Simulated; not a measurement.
Below: the magnon branches of Cr (Chromium), space group Im-3m.

Level of theory: PBE; plane-wave spin-polarised DFT, collinear, default PAW files, exchange couplings from one run's states. Run with cutoff 420 eV, 9×18×18 k-mesh, Fermi-Dirac occupations, smearing width 0.1 eV, search for lower states off, 10×20×20 mesh for the sums, bands up to c28, starting moments 1.1 -1.1 μB. The program's warnings: stability check not made. Functional: PBE. The state is antiferromagnetic and need not be the lowest. Couplings at constrained moments. Moments collapse or turn in other orders of this system. The cell is a database entry; whether it is the phase that this substance takes at low temperature was not checked, so the results belong to this structure alone. Left out of this account: 4 Monte Carlo runs that failed a check (kept pairs that miss the full mean field or do not join the spins in all directions, a cold end out of equilibrium, or a doubtful anisotropy). The program's own search for lower states was off in the run that this rests on.

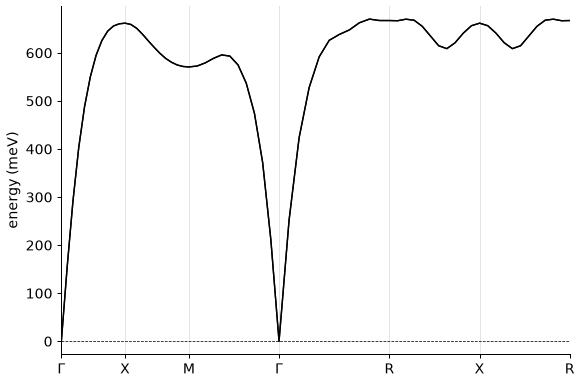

Magnon branches along the path.

Q: What are the main numbers here, and why do they look so?

On this path the spectrum ends at 670 meV (between Γ and R). No branch goes negative on this path. Without anisotropy a common turn of all spins costs nothing, so the lowest branch starts at zero at Γ. It rises linearly in q, as in an antiferromagnet.

Cost of the run (SCF, exchange couplings and bands, from a saved state, PBE, spin-polarised, Cr, 2 atoms, k-mesh 9×18×18, cutoff 420 eV): 11 min of wall time on 2 threads of Arm Neoverse V2, shared host. The earlier runs whose files it reads are not counted.

[Hosts, paths, dates, database ids (printed as entryN), source tags and the programs' standing remarks are cut or masked in the printed files.]

[Where a cell is said to come from a database of computed structures, the database is the Materials Project.]
